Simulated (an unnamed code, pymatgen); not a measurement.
# Which functional gets the lattice constants of TiSb₂ right?

TiSb₂, tetragonal, space group I4/mcm (No. 140), with a = 6.660 Å and c = 5.818 Å, as measured (doi:10.1021/ic070284p). The cell and the atoms were relaxed at zero pressure with six functionals in the unnamed code.

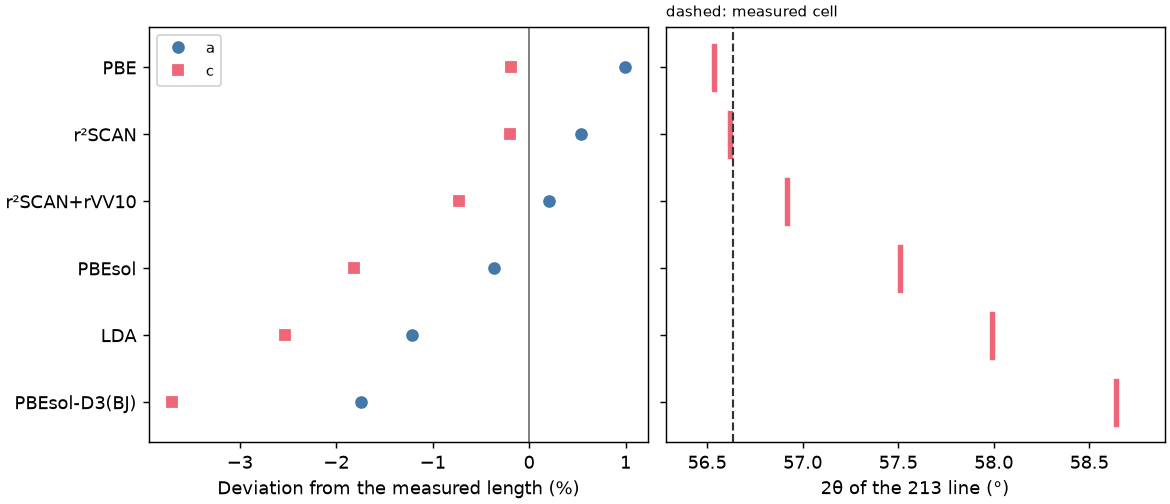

r²SCAN+rVV10 comes closest to the measured volume (−0.3 %); PBEsol-D3(BJ) gives the smallest cell (−7.0 %) and PBE the largest (+1.8 %). LDA, PBEsol and PBE follow in their usual order: LDA binds most strongly, PBE least. The dispersion correction in PBEsol-D3(BJ) makes the cell's volume 4.6 % smaller than with PBEsol alone. In a powder pattern that matters: with Cu Kα radiation (1.5418 Å) the (213) line stands at 56.63° for the measured cell and between 56.54° and 58.64° for the computed ones. The computed cells leave out thermal expansion and zero-point motion, which usually make a real cell slightly larger; it was measured at 293 K.

| functional | a (Å) | c (Å) | volume (%) |
| --- | --- | --- | --- |
| measured | 6.660 | 5.818 |  |
| PBEsol-D3(BJ) | 6.544 | 5.602 | −7.0 |
| LDA | 6.579 | 5.671 | −4.9 |
| PBEsol | 6.636 | 5.712 | −2.5 |
| r²SCAN+rVV10 | 6.674 | 5.776 | −0.3 |
| r²SCAN | 6.696 | 5.807 | +0.9 |
| PBE | 6.726 | 5.807 | +1.8 |

What the underlying runs cost (TiSb2), all on 4 threads of Arm Neoverse V1, shared host:

| program | run | level | atoms | k-mesh | cutoff | wall time |
| --- | --- | --- | --- | --- | --- | --- |
| pymatgen | X-ray powder pattern | – | – | – | – | 2.6 s |
| unnamed code | cell relaxation | PBEsol | 6 | 8×8×8 | 420 eV | 38 s |
| unnamed code | cell relaxation | PBE | 6 | 8×8×8 | 420 eV | 30 s |
| unnamed code | cell relaxation | LDA | 6 | 8×8×8 | 420 eV | 35 s |
| unnamed code | cell relaxation | r2SCAN | 6 | 8×8×8 | 500 eV | 64 s |
| unnamed code | cell relaxation | r2SCAN+rVV10 | 6 | 8×8×8 | 500 eV | 80 s |
| unnamed code | cell relaxation | PBEsol-D3(BJ) | 6 | 8×8×8 | 420 eV | 33 s |
